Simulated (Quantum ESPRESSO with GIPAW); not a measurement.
# Chemical-shift anisotropy of ²⁹Si in SiO₂

SiO₂, tetragonal, space group P4̄c2 (No. 116). The magnetic shielding tensors come from a GIPAW calculation (PBEsol, Quantum ESPRESSO), after the atoms had been relaxed in the given cell. The plot shows what the Si site would give in a powder that doesn't spin, from the shielding tensor alone; couplings to other nuclei are left out, and 0.60 ppm of broadening is added. No reference line is used, so all values count from the isotropic shift.

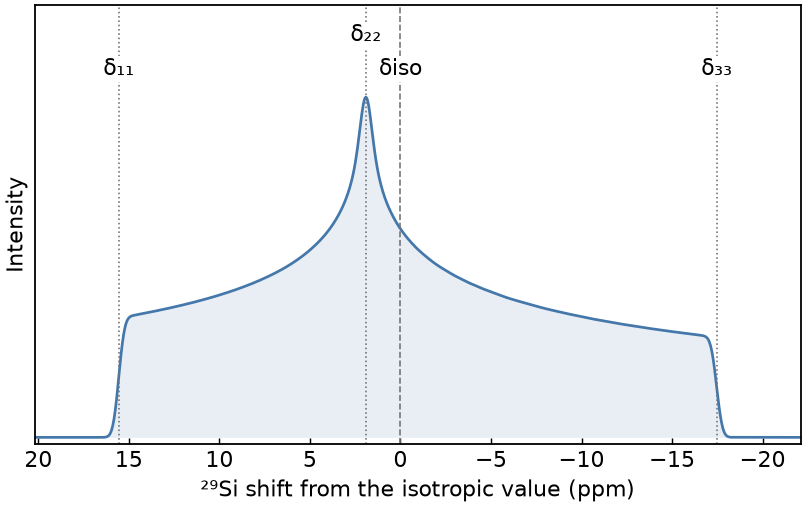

## Questions

1. At which shifts do the tensor's principal values lie?
2. Where would the line stand under fast magic-angle spinning?
3. How large is the span?

## Answers

1. 15.6, 1.9 and −17.5 ppm: the two ends and the peak between them.
2. At zero, their mean.
3. 33.1 ppm.

Each Si atom has four O at 1.61 to 1.65 Å, all of them bridging. SiO₂ normally takes another structure (P3₁21).

Wall times in the study that this comes from, which may hold more runs than are used here (PBEsol, SiO2, 24 atoms, k-mesh 2×2×2, cutoff 55 Ry), all on 4 MPI ranks of Arm Neoverse V1, shared host:

| program | run | wall time |
| --- | --- | --- |
| Quantum ESPRESSO's pw.x | SCF | 2.6 min |
| Quantum ESPRESSO's gipaw.x | NMR shieldings | 5.3 min |

Each time is that of one step. Some steps read the files of earlier runs, which need not all be listed here.

[This study's Quantum ESPRESSO runs used a patched development version (8.0dev).]
